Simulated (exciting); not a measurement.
Consider ZnSe (Stilleite), space group F-43m.

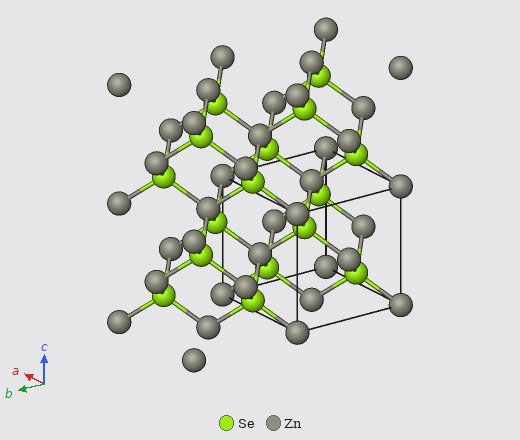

The structure (selenium green, zinc grey). Bonds to atoms that aren't drawn are left out. 1×2×2 conventional cells are drawn. Some periodic images of atoms are drawn too.

```xyz
2
Lattice="0.0000 2.8338 2.8338 2.8338 0.0000 2.8338 2.8338 2.8338 0.0000" Properties=species:S:1:pos:R:3 pbc="T T T"
Se    4.2507    4.2507    4.2507
Zn    0.0000    0.0000    0.0000
```

Absorber: atom 2, with 4 Se at 2.45 Å (tetrahedral, site symmetry -43m). Method: exciting, all-electron LAPW+lo, PBE, exchange and screened direct term (singlet BSE), 5×5×5 shifted k points, 18 conduction bands, |G+q| up to 3 bohr⁻¹, full RPA screening with nempty = 40, Lorentzian half width 0.83 eV.

Question: What does the Zn K spectrum look like, and is there a bound core exciton?

Bound core exciton? No bright one: the first bright state (over 5 % of the brightest) lies at 1.08 eV from the Kohn–Sham onset and at 0.39 eV from the lowest bare transition of its own mesh; weaker or dark states reach down to 0.29 eV. Maxima (height): 3.9 eV (1.00), 12.0 eV (0.74) and 16.7 eV (0.47).

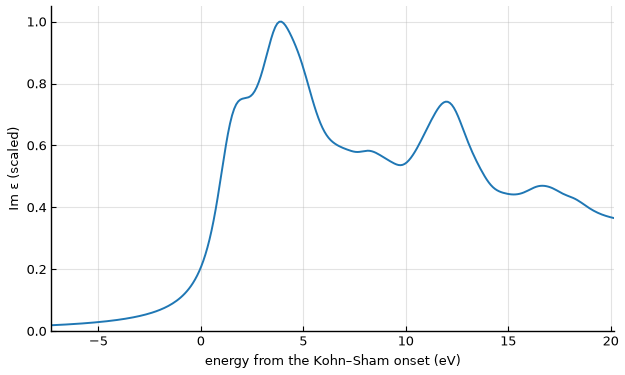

Energy from the Kohn–Sham onset, core level to the lowest empty state found on the meshes used; Im ε in relative units.

A mesh of 125 points doesn't converge binding energies. The kernel cutoff is low for a compact core orbital, so the effect of exchange is a lower bound. The zero comes from the unshifted 4×4×4 ground-state mesh; it is exact only where the band minimum lies on that mesh. The structure is a published determination, not relaxed.

Wall times in the study that this comes from, which may hold more runs than are used here (exciting, PBE, LAPW, ZnSe, 2 atoms), all on 2 MPI ranks of Arm Neoverse V2, shared host:

| run | k-mesh | empty bands | runs | wall time |
| --- | --- | --- | --- | --- |
| SCF | 4×4×4 | – | 2 | 14 to 15 s each |
| core-level BSE | 5×5×5 | 18 | 1 | 27 min |

Each time is that of one step. Some steps read the files of earlier runs, which need not all be listed here.

[Banner, clock and machine lines of the logs are left out without a mark of their own.]

[Logs are printed without paths, hosts, clocks, repeated set-up lines and the standing remarks that a program may print on its own settings, such as how far it seeks lower states.]

[Hosts, paths, dates, database ids (printed as entryN), source tags and the programs' standing remarks are cut or masked in the printed files.]
